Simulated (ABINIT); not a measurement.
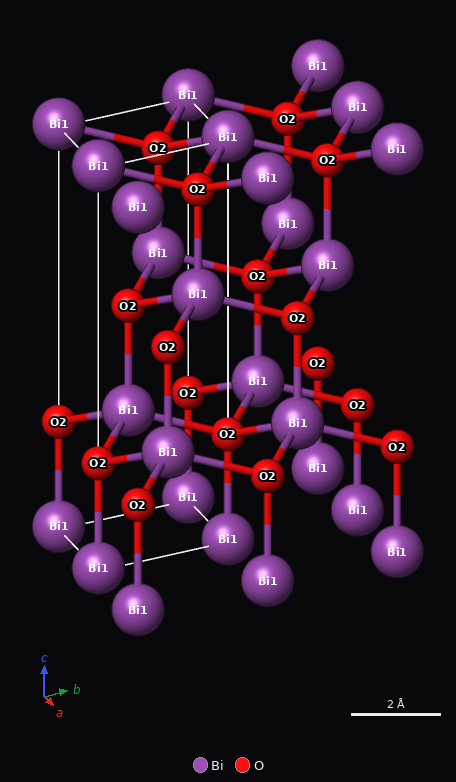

Figure 1. The input geometry (ball-and-stick view of the cell 3 times as large as that of the calculation, set on its symmetry axes, repeated 2 × 2 × 1, seen slightly off an axis; atoms are numbered from 1 in the order of the input). An atom can appear more than once, as a periodic image. Near neighbours in the periodic cell (some may lie outside the picture): Bi has 4 O at 2.41 to 2.44 Å; O has 4 Bi at 2.41 to 2.44 Å.

**BiO: positron calculation (part 1 of 2)**

BiO (2 atoms in the cell), computed with Kohn-Sham DFT of a periodic cell, PBE, JTH PAW PBE v2.0 sp, no spin polarisation (ABINIT 10.8.3).

The structure derives from a Materials Project entry.

Input file:
```
# Datasets
ndtset 2

# Pseudopotentials
pp_dirpath "./"
pseudos "Bi.GGA_PBE-JTH_sp.xml, O.GGA_PBE-JTH.xml"

# Structure
acell 3*1.0
rprim
     3.7792605227     2.1819570802     5.9003460906
    -3.7792605227     2.1819570802     5.9003460906
     0.0000000000    -4.3639141604     5.9003460906
ntypat 2
znucl 83 8
natom 2
typat 1 2
xred
   0.0072720000   0.0072720000   0.0072720000
   0.2677280000   0.2677280000   0.2677280000

# Plane-wave basis
ecut 19.0
pawecutdg 38.0

# Exchange and correlation
ixc 11

# SCF cycle
nstep 80

# Output
iomode 3
prteig 0
prtebands 0
prtwf 0

# Dataset 1: electrons
kptopt1 1
ngkpt1 6 6 6
nshiftk1 1
shiftk1 0.0 0.0 0.0
nband1 10
occopt1 3
tsmear1 0.05 eV
tolvrs1 1.0e-10
prtden1 1

# Dataset 2: positron in the electrons' density
positron2 1
ixcpositron2 11
getden2 1
kptopt2 0
nkpt2 1
kpt2 0.0 0.0 0.0
nband2 1
occopt2 2
occ2 1.0
posocc2 1.0
toldfe2 1.0e-7
nline2 10
nnsclo2 2
optforces2 0
optstress2 0
prtden2 0
```

Launch command:
```bash
abinit run.abi > log 2>&1
```

Output:
```
.Version 10.8.3 of ABINIT
 DATASET    1 : space group R3 m (#160); Bravais hR (rhombohedral)
================================================================================
 Values of the parameters that define the memory need for DATASET  1.
     intxc =       0    ionmov =       0      iscf =      17    lmnmax =       8
     lnmax =       4     mgfft =      30  mpssoang =       2    mqgrid =    3001
     natom =       2  nloc_mem =       2    nspden =       1   nspinor =       1
    nsppol =       1      nsym =       6    n1xccc =       1    ntypat =       2
    occopt =       3   xclevel =       2
       mpw =        1175          nfft =       27000          nkpt =          32
 PAW method is used; the additional fine FFT grid is defined by:
   mgfftf=        45    nfftf =     91125
================================================================================
================================================================================

 DATASET    2 : space group R3 m (#160); Bravais hR (rhombohedral)
================================================================================
 Values of the parameters that define the memory need for DATASET  2.
     intxc =       0    ionmov =       0      iscf =      17    lmnmax =       8
     lnmax =       4     mgfft =      30  mpssoang =       2    mqgrid =    3001
     natom =       2  nloc_mem =       2    nspden =       1   nspinor =       1
    nsppol =       1      nsym =       6    n1xccc =       1    ntypat =       2
    occopt =       2   xclevel =       2
       mpw =         588          nfft =       27000          nkpt =           1
 PAW method is used; the additional fine FFT grid is defined by:
   mgfftf=        45    nfftf =     91125
================================================================================
================================================================================

--------------------------------------------------------------------------------
------------- Echo of variables that govern the present computation ------------
--------------------------------------------------------------------------------
 -outvars: echo values of preprocessed input variables --------
            acell      1.0000000000E+00  1.0000000000E+00  1.0000000000E+00 Bohr
              amu      2.08980370E+02  1.59994000E+01
             ecut      1.90000000E+01 Hartree
           getden1          0
           getden2          1
              ixc          11
      ixcpositron1          1
      ixcpositron2         11
           jdtset        1    2
           kptopt1          1
           kptopt2          0
         kptrlatt        6    0    0      0    6    0      0    0    6
          kptrlen1     4.40327368E+01
          kptrlen2     3.00000000E+01
            natom           2
            nband1         10
            nband2          1
           ndtset           2
            ngfft          30      30      30
          ngfftdg          45      45      45
             nkpt1         32
             nkpt2          1
            nline1          4
            nline2         10
           nnsclo1          0
           nnsclo2          2
            nstep          80
             nsym           6
           ntypat           2
           occopt1          3
           occopt2          2
        optforces1          2
        optforces2          0
        optstress1          1
        optstress2          0
        pawecutdg      3.80000000E+01 Hartree
         positron1          0
         positron2          1
           prtden1          1
           prtden2          0
        prtebands           0
           prteig           0
            prtwf           0
            rprim      3.7792605227E+00  2.1819570802E+00  5.9003460906E+00
                      -3.7792605227E+00  2.1819570802E+00  5.9003460906E+00
                       0.0000000000E+00 -4.3639141604E+00  5.9003460906E+00
           shiftk1     0.00000000E+00  0.00000000E+00  0.00000000E+00
           shiftk2     5.00000000E-01  5.00000000E-01  5.00000000E-01
          spgroup         160
           toldfe1     0.00000000E+00 Hartree
           toldfe2     1.00000000E-07 Hartree
           tolvrs1     1.00000000E-10
           tolvrs2     0.00000000E+00
           tsmear1     1.83746611E-03 Hartree
           tsmear2     1.00000000E-02 Hartree
            typat      1  2
           useylm           1
           xangst     -2.2532492345E-19  1.4789576896E-18  6.8116722602E-02
                       5.4913325730E-17 -4.1939805946E-17  2.5078044429E+00
            xcart     -4.2580239466E-19  2.7948249852E-18  1.2872195031E-01
                       1.0377114629E-16 -7.9254747012E-17  4.7390635744E+00
             xred      7.2720000000E-03  7.2720000000E-03  7.2720000000E-03
                       2.6772800000E-01  2.6772800000E-01  2.6772800000E-01
            znucl       83.00000    8.00000

================================================================================

 chkinp: Checking input parameters for consistency, jdtset=   1.

 chkinp: Checking input parameters for consistency, jdtset=   2.

================================================================================
== DATASET  1 ==================================================================

--- !DatasetInfo
iteration_state: {dtset: 1, }
dimensions: {natom: 2, nkpt: 32, mband: 10, nsppol: 1, nspinor: 1, nspden: 1, mpw: 1175, }
cutoff_energies: {ecut:  19.0, pawecutdg:  38.0, }
electrons: {nelect:   1.10000000E+01, charge:   0.00000000E+00, occopt:   3.00000000E+00, tsmear:   1.83746611E-03, }
meta: {optdriver: 0, ionmov: 0, optcell: 0, iscf: 17, paral_kgb: 0, }
...

 Exchange-correlation functional for the present dataset will be:
  GGA: Perdew-Burke-Ernzerhof functional - ixc=11
  J.P.Perdew, K.Burke, M.Ernzerhof, PRL 77, 3865 (1996)

 Real(R)+Recip(G) space primitive vectors, cartesian coordinates (Bohr,Bohr^-1):
 R(1)=  3.7792605  2.1819571  5.9003461  G(1)=  0.1323010  0.0763840  0.0564939
 R(2)= -3.7792605  2.1819571  5.9003461  G(2)= -0.1323010  0.0763840  0.0564939
 R(3)=  0.0000000 -4.3639142  5.9003461  G(3)=  0.0000000 -0.1527681  0.0564939
 Unit cell volume ucvol=  2.9193205E+02 bohr^3
 Angles (23,13,12)=  6.19909744E+01  6.19909744E+01  6.19909744E+01 degrees

 Coarse grid specifications (used for wave-functions):

 getcut: wavevector=  0.0000  0.0000  0.0000  ngfft=  30  30  30
         ecut(hartree)=     19.000   => boxcut(ratio)=   2.08333

 Fine grid specifications (used for densities):

 getcut: wavevector=  0.0000  0.0000  0.0000  ngfft=  45  45  45
         ecut(hartree)=     38.000   => boxcut(ratio)=   2.16106

--- Pseudopotential description ------------------------------------------------
- pspini: atom type   1  psp file is ./Bi.GGA_PBE-JTH_sp.xml
 Pseudopotential format is: paw10
 basis_size (lnmax)=  4 (lmn_size=  8), orbitals=   0   0   1   1
 Spheres core radius: rc_sph= 2.90574018
 Shapefunction is SIN type: shapef(r)=[sin(pi*r/rshp)/(pi*r/rshp)]**2
 Radius for shape functions =  2.20555141
 Compensation charge density is not taken into account in XC energy/potential

- pspini: atom type   2  psp file is ./O.GGA_PBE-JTH.xml
 Pseudopotential format is: paw10
 basis_size (lnmax)=  4 (lmn_size=  8), orbitals=   0   0   1   1
 Spheres core radius: rc_sph= 1.41465230
 Shapefunction is SIN type: shapef(r)=[sin(pi*r/rshp)/(pi*r/rshp)]**2
 Radius for shape functions =  1.20231231
 Compensation charge density is not taken into account in XC energy/potential

   1.24627592E+03                                ecore*ucvol(ha*bohr**3)
--------------------------------------------------------------------------------

================================================================================

--- !BeginCycle
iteration_state: {dtset: 1, }
solver: {iscf: 17, nstep: 80, nline: 4, wfoptalg: 10, }
tolerances: {tolvrs: 1.00E-10, }
...

     iter   Etot(hartree)      deltaE(h)  residm     nres2
 ETOT  1  -21.835453556435    -2.184E+01 8.036E-02 3.358E+01
 ETOT  2  -21.862750749231    -2.730E-02 7.187E-03 6.192E+01
 ETOT  3  -21.786048543160     7.670E-02 3.872E-03 1.595E+00
 ETOT  4  -21.788561386778    -2.513E-03 2.002E-03 5.427E-01
 ETOT  5  -21.787219204027     1.342E-03 1.782E-04 7.686E-03
 ETOT  6  -21.787263906987    -4.470E-05 4.689E-05 1.875E-03
 ETOT  7  -21.787262293029     1.614E-06 2.037E-05 6.034E-04
 ETOT  8  -21.787261848829     4.442E-07 2.117E-05 6.831E-05
 ETOT  9  -21.787261784721     6.411E-08 2.353E-05 1.652E-05
 ETOT 10  -21.787261776920     7.801E-09 2.179E-05 1.617E-06
 ETOT 11  -21.787261775760     1.160E-09 2.614E-05 1.946E-07
 ETOT 12  -21.787261775730     3.045E-11 2.095E-05 1.431E-08
 ETOT 13  -21.787261775720     1.016E-11 2.642E-05 1.300E-10
 ETOT 14  -21.787261775721    -8.811E-13 1.868E-05 8.227E-11

 At SCF step   14       nres2   =  8.23E-11 < tolvrs=  1.00E-10 =>converged.

 Cartesian components of stress tensor (hartree/bohr^3)
  sigma(1 1)= -1.17756319E-04  sigma(3 2)=  0.00000000E+00
  sigma(2 2)= -1.17756320E-04  sigma(3 1)=  0.00000000E+00
  sigma(3 3)= -9.36275238E-05  sigma(2 1)=  0.00000000E+00

--- !ResultsGS
iteration_state: {dtset: 1, }
comment   : Summary of ground state results
lattice_vectors:
- [  3.7792605,   2.1819571,   5.9003461, ]
- [ -3.7792605,   2.1819571,   5.9003461, ]
- [  0.0000000,  -4.3639142,   5.9003461, ]
lattice_lengths: [   7.33879,    7.33879,    7.33879, ]
lattice_angles: [ 61.991,  61.991,  61.991, ] # degrees, (23, 13, 12)
lattice_volume:   2.9193205E+02
convergence: {deltae: -8.811E-13, res2:  8.227E-11, residm:  1.868E-05, diffor: null, }
etotal    :  -2.17872618E+01
entropy   :   0.00000000E+00
fermie    :  -1.44459827E-01
cartesian_stress_tensor: # hartree/bohr^3
- [ -1.17756319E-04,   0.00000000E+00,   0.00000000E+00, ]
- [  0.00000000E+00,  -1.17756320E-04,   0.00000000E+00, ]
- [  0.00000000E+00,   0.00000000E+00,  -9.36275238E-05, ]
pressure_GPa:   3.2279E+00
xred      :
- [  7.2720E-03,   7.2720E-03,   7.2720E-03, Bi]
- [  2.6773E-01,   2.6773E-01,   2.6773E-01,  O]
cartesian_forces: # hartree/bohr
- [ -1.34263557E-19,  -3.99488643E-20,   1.10170600E-03, ]
- [  1.34263557E-19,   3.99488643E-20,  -1.10170600E-03, ]
force_length_stats: {min:   1.10170600E-03, max:   1.10170600E-03, mean:   1.10170600E-03, }
...

 Integrated electronic density in atomic spheres:
 ------------------------------------------------
 Atom  Sphere_radius  Integrated_density
    1        2.90574          3.32423025
    2        1.41465          4.45384921

================================================================================

 ----iterations are completed or convergence reached----
```

The ABINIT run behind this (2 atoms in its input) needed 13 s of wall time on one thread of Intel Xeon Platinum 8375C (Ice Lake). The host was shared with other jobs.
